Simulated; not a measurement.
**AsH2+ (quintet): correlated methods under varied settings**

What do other methods and options give for AsH2+ (quintet) at this geometry, and how long do they take?

Program: an electronic-structure code, Gaussian basis. Level of theory: the settings change from run to run. These are calculated values, not measurements.

13 further runs of the same task are left out: 2 that didn't finish, 11 set aside as unsound or not needed.

**1. The system**

The geometry is a PBE0/def2-TZVP stationary point (not a proven minimum) of the parent state, kept for this charge and spin. No spin-orbit coupling is included. The filled d shell of As may be among the frozen orbitals whatever the setting's name suggests; the logs give the count.

3 atoms, charge 1, spin multiplicity 5.

Atoms are counted from 1 here; the program's logs count them from 0.

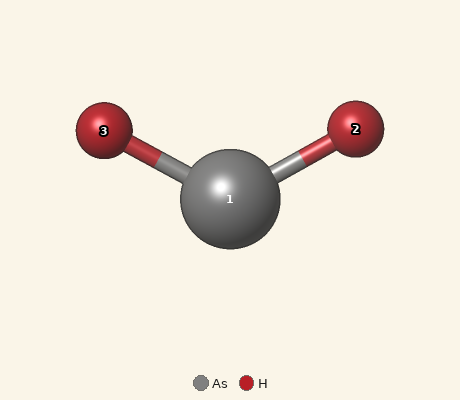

The geometry (arsenic grey, hydrogen red); atoms are numbered from 1 in the order of the file.

**2. CCSD(T) on ROHF/cc-pVDZ**

Contents of in.yaml:

```yaml
crystal:
  periodic: [false, false, false]
  atoms:
    - {symbol: As, position_ang: [0.000000, -0.019098, 0.000000]}
    - {symbol: H, position_ang: [0.000000, 0.709797, -1.324011]}
    - {symbol: H, position_ang: [0.000000, 0.709797, 1.324011]}
basis:
  gaussian: {orbitals: cc-pVDZ}
total_charge: 1
magnetization: {spin_polarized: false, initial_magnetization: 4}
correlation: {method: ccsd_t, electrons: outside_noble_gas}
scf: {lower_state_search: off}
output: {forces: true}
```

Started as:

```bash
$ dft run in.yaml --threads 1 --pin off --events-out ev --progress --plain --max-ram 2393MiB
```

The program printed:

```text
Functional definition: HF
  name "HF"
  cite "Fock, Z. Phys. 61, 126 (1930) doi:10.1007/BF01340294"
  parent pbe
  exchange = exact_x
  correlation = 0
these checks for a lower state are left out or cut short: starts, cluster_reference, orbital_swaps, neighbouring_geometries, increment
415 factors; integrals over basis functions are off by at most 1.2e-3 eV
mean field evaluation 1: about -60807.9926 eV, gradient 8.1e0 eV
mean field evaluation 2: about -60807.9969 eV, gradient 8.1e0 eV
mean field evaluation 4: about -60808.7500 eV, gradient 7.0e-1 eV
mean field evaluation 8: about -60808.7567 eV, gradient 2.6e-3 eV
mean field -60808.75673519 eV, -2234.6805923624 hartree, gradient 2.9e-6 eV, S^2 6.000000; 0 other end points of the search recorded, 0 dependent functions left out
14 core orbitals not correlated: weight in the atoms' cores, before any rotation towards them, 1.000 or more for the frozen orbitals, at most 0.000 for the correlated occupied ones
reference -60808.75673519 eV, -2234.6805923624 hartree; 5, 1 occupied and 18, 22 virtual orbitals, 415 factors
second order -1.70281508 eV of doubles, -0.05263389 eV of singles
cycle   1  -2.10625619 eV  change   -3.5e-1 eV  update   5.0e-2
cycle   2  -2.24378992 eV  change   -1.4e-1 eV  update   2.2e-2
cycle   3  -2.25989705 eV  change   -1.6e-2 eV  update   9.3e-3
cycle   4  -2.26533433 eV  change   -5.4e-3 eV  update   3.1e-3
cycle   5  -2.26516991 eV  change    1.6e-4 eV  update   9.0e-4
cycle   6  -2.26517905 eV  change   -9.1e-6 eV  update   2.6e-4
cycle   7  -2.26528075 eV  change   -1.0e-4 eV  update   4.5e-5
cycle   8  -2.26524456 eV  change    3.6e-5 eV  update   9.4e-6
cycle   9  -2.26525446 eV  change   -9.9e-6 eV  update   2.4e-6
cycle  10  -2.26525272 eV  change    1.7e-6 eV  update   5.5e-7
perturbative correction -0.04772509 eV, -0.0017538647 hartree
the calculation of the forces begins
Total energy: -60811.06971299 eV, -2234.7655927289 hartree
Atom 0 at     0.000000    -0.019098     0.000000 Å, force    -0.000000    -2.871490     0.000000 eV/Å
Atom 1 at     0.000000     0.709797    -1.324011 Å, force    -0.000000     1.435745    -6.726296 eV/Å
Atom 2 at     0.000000     0.709797     1.324011 Å, force    -0.000000     1.435745     6.726296 eV/Å
Dipole moment:     0.000000     0.094115     0.000000 e Å
Checks for a lower state left out: starts, cluster_reference, orbital_swaps, neighbouring_geometries, increment
```

It took 1.7 s on 1 thread of Arm Neoverse N1, shared host.

From the report: correlation -2.3130 eV; T1 0.019; largest double amplitude 0.09.

**3. MRCISD+Q(relaxed)(8,7)/STO-3G**

Contents of in.yaml:

```yaml
crystal:
  periodic: [false, false, false]
  atoms:
    - {symbol: As, position_ang: [0.000000, -0.019098, 0.000000]}
    - {symbol: H, position_ang: [0.000000, 0.709797, -1.324011]}
    - {symbol: H, position_ang: [0.000000, 0.709797, 1.324011]}
basis:
  gaussian: {orbitals: STO-3G, point_charges: [{charge: -0.50, position_ang: [4.410, -0.284, 0.405]}]}
total_charge: 1
magnetization: {spin_polarized: false, initial_magnetization: 4}
correlation: {method: fic_mrcisd_q_relaxed, electrons: valence, active_space: {window: {electrons: 8, orbitals: 7}}}
```

Launched as before.

The program printed:

```text
Functional definition: HF
  name "HF"
  cite "Fock, Z. Phys. 61, 126 (1930) doi:10.1007/BF01340294"
  parent pbe
  exchange = exact_x
  correlation = 0
199 factors; integrals over basis functions are off by at most 1.1e-5 eV
mean field evaluation 1: about -60132.0935 eV, gradient 4.4e0 eV
mean field evaluation 2: about -60132.1213 eV, gradient 4.4e0 eV
mean field evaluation 4: about -60132.4199 eV, gradient 2.3e-1 eV
mean field evaluation 8: about -60132.4211 eV, gradient 1.8e-5 eV
mean field evaluation 16: about -60132.2433 eV, gradient 8.6e-1 eV
mean field -60132.42110799 eV, -2209.8257164997 hartree, gradient 9.7e-7 eV, S^2 6.000000; 2 other end points of the search recorded, 0 dependent functions left out
reference -60132.42110799 eV, -2209.8257164997 hartree; 19, 15 occupied and 1, 5 virtual orbitals, 199 factors
state -60133.36275752 eV, -2209.8603214817 hartree
contracted CI cycle   1: correlation -0.00000000 eV, -0.0000000000 hartree, residual 5.42e-1 eV
contracted CI cycle   2: correlation -0.00408876 eV, -0.0001502593 hartree, residual 1.05e-1 eV
contracted CI cycle   3: correlation -0.00426147 eV, -0.0001566061 hartree, residual 1.73e-2 eV
contracted CI cycle   4: correlation -0.00426651 eV, -0.0001567915 hartree, residual 5.20e-3 eV
contracted CI cycle   5: correlation -0.00426687 eV, -0.0001568044 hartree, residual 1.33e-3 eV
state -60133.36275752 eV, -2209.8603214817 hartree; corrected -60133.36702468 eV, -2209.8604782969 hartree
Total energy: -60133.36702468 eV, -2209.8604782969 hartree
```

Wall time 1.1 s (1 thread of Arm Neoverse N1, shared host).

From the report: 147 determinants; active occupations 2.00, 1.92, 1.07, 1.00, 1.00, 0.93, 0.08.

**4. CCSDT on UHF/cc-pVDZ**

Contents of in.yaml:

```yaml
crystal:
  periodic: [false, false, false]
  atoms:
    - {symbol: As, position_ang: [0.000000, -0.019098, 0.000000]}
    - {symbol: H, position_ang: [0.000000, 0.709797, -1.324011]}
    - {symbol: H, position_ang: [0.000000, 0.709797, 1.324011]}
basis:
  gaussian: {orbitals: cc-pVDZ}
total_charge: 1
magnetization: {spin_polarized: true, initial_magnetization: 4}
hamiltonian: {pseudopotentials: {relativity: scalar}}
correlation: {method: ccsdt, electrons: outside_noble_gas, diis_vectors: 2}
scf: {omitted_lower_state_checks: [cluster_reference]}
output: {forces: true}
```

Launched as before.

The program printed:

```text
Functional definition: HF
  name "HF"
  cite "Fock, Z. Phys. 61, 126 (1930) doi:10.1007/BF01340294"
  parent pbe
  exchange = exact_x
  correlation = 0
these checks for a lower state are left out or cut short: cluster_reference
705 factors; integrals over basis functions are off by at most 9.3e-8 eV
mean field evaluation 1: about -61336.2730 eV, gradient 7.1e0 eV
mean field evaluation 2: about -61336.3055 eV, gradient 7.1e0 eV
mean field evaluation 4: about -61336.8943 eV, gradient 8.3e-1 eV
mean field evaluation 8: about -61336.9086 eV, gradient 2.1e-3 eV
mean field -61336.90858892 eV, -2254.0898149930 hartree, gradient 7.1e-6 eV, S^2 6.004225; 0 other end points of the search recorded, 0 dependent functions left out
14 core orbitals not correlated: weight in the atoms' cores, before any rotation towards them, 1.000 or more for the frozen orbitals, at most 0.000 for the correlated occupied ones
reference -61336.90858892 eV, -2254.0898149930 hartree; 5, 1 occupied and 18, 22 virtual orbitals, 705 factors
second order -1.66350717 eV of doubles, -0.00000000 eV of singles
cycle   1  -2.01153368 eV  change   -3.5e-1 eV  update   5.3e-2
cycle   2  -2.20407285 eV  change   -1.9e-1 eV  update   2.5e-2
cycle   3  -2.22699993 eV  change   -2.3e-2 eV  update   1.0e-2
cycle   4  -2.23674346 eV  change   -9.7e-3 eV  update   4.9e-3
cycle   5  -2.23647883 eV  change    2.6e-4 eV  update   2.0e-3
cycle   6  -2.23675330 eV  change   -2.7e-4 eV  update   9.0e-4
cycle   7  -2.23622637 eV  change    5.3e-4 eV  update   3.8e-4
cycle   8  -2.23605889 eV  change    1.7e-4 eV  update   1.9e-4
cycle   9  -2.23582865 eV  change    2.3e-4 eV  update   1.0e-4
cycle  10  -2.23574449 eV  change    8.4e-5 eV  update   5.6e-5
cycle  11  -2.23568100 eV  change    6.3e-5 eV  update   3.2e-5
cycle  12  -2.23565669 eV  change    2.4e-5 eV  update   1.9e-5
cycle  13  -2.23564674 eV  change    1.0e-5 eV  update   8.9e-6
cycle  14  -2.23565082 eV  change   -4.1e-6 eV  update   4.0e-6
cycle  15  -2.23565217 eV  change   -1.3e-6 eV  update   2.0e-6
cycle  16  -2.23565382 eV  change   -1.6e-6 eV  update   9.5e-7
cycle  17  -2.23565469 eV  change   -8.7e-7 eV  update   6.2e-7
cycle  18  -2.23565551 eV  change   -8.2e-7 eV  update   3.8e-7
cycle  19  -2.23565573 eV  change   -2.3e-7 eV  update   2.1e-7
the calculation of the forces begins
Total energy: -61339.14424466 eV, -2254.1719738258 hartree
Relativity: scalar
Atom 0 at     0.000000    -0.019098     0.000000 Å, force    -0.000000    -2.858860     0.000000 eV/Å
Atom 1 at     0.000000     0.709797    -1.324011 Å, force    -0.000000     1.429430    -6.675096 eV/Å
Atom 2 at     0.000000     0.709797     1.324011 Å, force     0.000000     1.429430     6.675096 eV/Å
Dipole moment:    -0.000000     0.101111     0.000000 e Å
Checks for a lower state left out: cluster_reference
```

It took 8 s on 1 thread of Arm Neoverse N1, shared host.

From the report: ⟨S²⟩ of the determinant 6.004 (pure quintet: 6.00); correlation -2.2357 eV; T1 0.017; largest double amplitude 0.09.

**5. CCSDT on ROHF/6-31G***

Contents of in.yaml:

```yaml
crystal:
  periodic: [false, false, false]
  atoms:
    - {symbol: As, position_ang: [0.000000, -0.019098, 0.000000]}
    - {symbol: H, position_ang: [0.000000, 0.709797, -1.324011]}
    - {symbol: H, position_ang: [0.000000, 0.709797, 1.324011]}
basis:
  gaussian: {orbitals: "6-31G*"}
total_charge: 1
magnetization: {spin_polarized: false, initial_magnetization: 4}
hamiltonian: {pseudopotentials: {relativity: scalar}}
correlation: {method: ccsdt, electrons: outside_noble_gas}
output: {forces: true}
```

The command is unchanged.

The program printed:

```text
Functional definition: HF
  name "HF"
  cite "Fock, Z. Phys. 61, 126 (1930) doi:10.1007/BF01340294"
  parent pbe
  exchange = exact_x
  correlation = 0
617 factors; integrals over basis functions are off by at most 6.4e-8 eV
mean field evaluation 1: about -61338.3442 eV, gradient 1.3e1 eV
mean field evaluation 2: about -61338.3576 eV, gradient 1.3e1 eV
mean field evaluation 4: about -61339.0949 eV, gradient 1.3e0 eV
mean field evaluation 8: about -61339.1092 eV, gradient 6.7e-4 eV
mean field evaluation 16: about -61339.1067 eV, gradient 3.8e-1 eV
mean field evaluation 32: about -61336.6077 eV, gradient 2.4e-4 eV
mean field -61339.10916443 eV, -2254.1706846512 hartree, gradient 2.5e-6 eV, S^2 6.000000; 1 other end points of the search recorded, 0 dependent functions left out
determinant -61339.10916443 eV, -2254.1706846512 hartree, with singles and doubles -61341.12514434 eV, -2254.2447705463 hartree
determinant -61336.60769028 eV, -2254.0787571718 hartree, with singles and doubles -61338.82929086 eV, -2254.1603994872 hartree
14 core orbitals not correlated: weight in the atoms' cores, before any rotation towards them, 1.000 or more for the frozen orbitals, at most 0.000 for the correlated occupied ones
reference -61339.10916443 eV, -2254.1706846512 hartree; 5, 1 occupied and 20, 24 virtual orbitals, 617 factors
second order -1.47812124 eV of doubles, -0.05651410 eV of singles
cycle   1  -1.86555308 eV  change   -3.3e-1 eV  update   5.1e-2
cycle   2  -2.03732953 eV  change   -1.7e-1 eV  update   2.4e-2
cycle   3  -2.06514542 eV  change   -2.8e-2 eV  update   1.0e-2
cycle   4  -2.06815136 eV  change   -3.0e-3 eV  update   3.5e-3
cycle   5  -2.06768923 eV  change    4.6e-4 eV  update   1.3e-3
cycle   6  -2.06829712 eV  change   -6.1e-4 eV  update   3.7e-4
cycle   7  -2.06842753 eV  change   -1.3e-4 eV  update   8.8e-5
cycle   8  -2.06838514 eV  change    4.2e-5 eV  update   3.1e-5
cycle   9  -2.06838142 eV  change    3.7e-6 eV  update   1.1e-5
cycle  10  -2.06838977 eV  change   -8.3e-6 eV  update   2.8e-6
cycle  11  -2.06838995 eV  change   -1.8e-7 eV  update   8.3e-7
cycle  12  -2.06838962 eV  change    3.3e-7 eV  update   2.5e-7
the calculation of the forces begins
Total energy: -61341.17755405 eV, -2254.2466965677 hartree
Relativity: scalar
Atom 0 at     0.000000    -0.019098     0.000000 Å, force    -0.000000    -3.027541    -0.000000 eV/Å
Atom 1 at     0.000000     0.709797    -1.324011 Å, force     0.000000     1.513770    -7.079294 eV/Å
Atom 2 at     0.000000     0.709797     1.324011 Å, force     0.000000     1.513770     7.079294 eV/Å
Dipole moment:     0.000000     0.098638    -0.000000 e Å
```

It took 9 s on 1 thread of Arm Neoverse N1, shared host.

From the report: correlation -2.0684 eV; T1 0.018; largest double amplitude 0.10.

**6. CCSDT on UHF/6-31G***

Contents of in.yaml:

```yaml
crystal:
  periodic: [false, false, false]
  atoms:
    - {symbol: As, position_ang: [0.000000, -0.019098, 0.000000]}
    - {symbol: H, position_ang: [0.000000, 0.709797, -1.324011]}
    - {symbol: H, position_ang: [0.000000, 0.709797, 1.324011]}
basis:
  gaussian: {orbitals: "6-31G*"}
total_charge: 1
magnetization: {spin_polarized: true, initial_magnetization: 4}
correlation: {method: ccsdt, electrons: outside_noble_gas, diis_vectors: 4}
```

Same command.

The program printed:

```text
Functional definition: HF
  name "HF"
  cite "Fock, Z. Phys. 61, 126 (1930) doi:10.1007/BF01340294"
  parent pbe
  exchange = exact_x
  correlation = 0
617 factors; integrals over basis functions are off by at most 6.4e-8 eV
mean field evaluation 1: about -60800.8530 eV, gradient 8.3e0 eV
mean field evaluation 2: about -60800.8754 eV, gradient 8.3e0 eV
mean field evaluation 4: about -60801.4140 eV, gradient 1.6e0 eV
mean field evaluation 8: about -60801.4455 eV, gradient 1.1e-1 eV
mean field evaluation 16: about -60801.3107 eV, gradient 3.8e0 eV
mean field evaluation 32: about -60799.2579 eV, gradient 2.4e-3 eV
mean field -60801.44586143 eV, -2234.4119227074 hartree, gradient 1.4e-6 eV, S^2 6.004488; 1 other end points of the search recorded, 0 dependent functions left out
determinant -60801.44586143 eV, -2234.4119227074 hartree, with singles and doubles -60803.40889620 eV, -2234.4840629045 hartree
determinant -60799.25788952 eV, -2234.3315162228 hartree, with singles and doubles -60801.20852717 eV, -2234.4032008340 hartree
14 core orbitals not correlated: weight in the atoms' cores, before any rotation towards them, 1.000 or more for the frozen orbitals, at most 0.000 for the correlated occupied ones
reference -60801.44586143 eV, -2234.4119227074 hartree; 5, 1 occupied and 20, 24 virtual orbitals, 617 factors
second order -1.45683627 eV of doubles, -0.00000000 eV of singles
cycle   1  -1.79368212 eV  change   -3.4e-1 eV  update   5.3e-2
cycle   2  -1.98187368 eV  change   -1.9e-1 eV  update   2.6e-2
cycle   3  -2.01341875 eV  change   -3.2e-2 eV  update   1.1e-2
cycle   4  -2.01769946 eV  change   -4.3e-3 eV  update   4.0e-3
cycle   5  -2.01750821 eV  change    1.9e-4 eV  update   1.5e-3
cycle   6  -2.01813132 eV  change   -6.2e-4 eV  update   4.3e-4
cycle   7  -2.01834214 eV  change   -2.1e-4 eV  update   1.3e-4
cycle   8  -2.01831445 eV  change    2.8e-5 eV  update   3.7e-5
cycle   9  -2.01827411 eV  change    4.0e-5 eV  update   1.7e-5
cycle  10  -2.01826398 eV  change    1.0e-5 eV  update   6.4e-6
cycle  11  -2.01826143 eV  change    2.6e-6 eV  update   3.3e-6
cycle  12  -2.01825918 eV  change    2.2e-6 eV  update   1.9e-6
cycle  13  -2.01825735 eV  change    1.8e-6 eV  update   8.4e-7
cycle  14  -2.01825648 eV  change    8.7e-7 eV  update   3.1e-7
cycle  15  -2.01825642 eV  change    6.1e-8 eV  update   9.7e-8
Total energy: -60803.46411785 eV, -2234.4860922628 hartree
```

Wall time 3.1 s (1 thread of Arm Neoverse N1, shared host).

From the report: ⟨S²⟩ of the determinant 6.004 (pure quintet: 6.00); correlation -2.0183 eV; T1 0.017; largest double amplitude 0.10.

**7. The runs in one table**

Where basis and cores are those of an earlier FCI/cc-pVDZ run (-60811.0846 eV), and the state is the same kind, the miss against it is given.

| level | correlated | functions | energy (eV) | from FCI (meV) | time |
| --- | --- | --- | --- | --- | --- |
| CCSD(T) on ROHF/cc-pVDZ | outside noble gas | 37 | -60811.0697 | 14.9 | 1.7 s |
| MRCISD+Q(relaxed)(8,7)/STO-3G (beside a point charge) | valence | 20 | -60133.3670 |  | 1.1 s |
| CCSDT on UHF/cc-pVDZ (relativity set) | outside noble gas | 37 | -61339.1442 |  | 8 s |
| CCSDT on ROHF/6-31G* (relativity set) | outside noble gas | 39 | -61341.1776 |  | 9 s |
| CCSDT on UHF/6-31G* | outside noble gas | 39 | -60803.4641 |  | 3.1 s |

**8. Summary of results**

```
quantity                                                         value
    runs                                                             5
quickest  MRCISD+Q(relaxed)(8,7)/STO-3G (beside a point charge), 1.1 s
 slowest                    CCSDT on ROHF/6-31G* (relativity set), 9 s
```

Total energies in different bases, with other cores or another treatment of relativity can't be set against each other. CCSDT on ROHF/6-31G* (relativity set) took 8 times as long as MRCISD+Q(relaxed)(8,7)/STO-3G (beside a point charge); the jobs differ in more than the method.
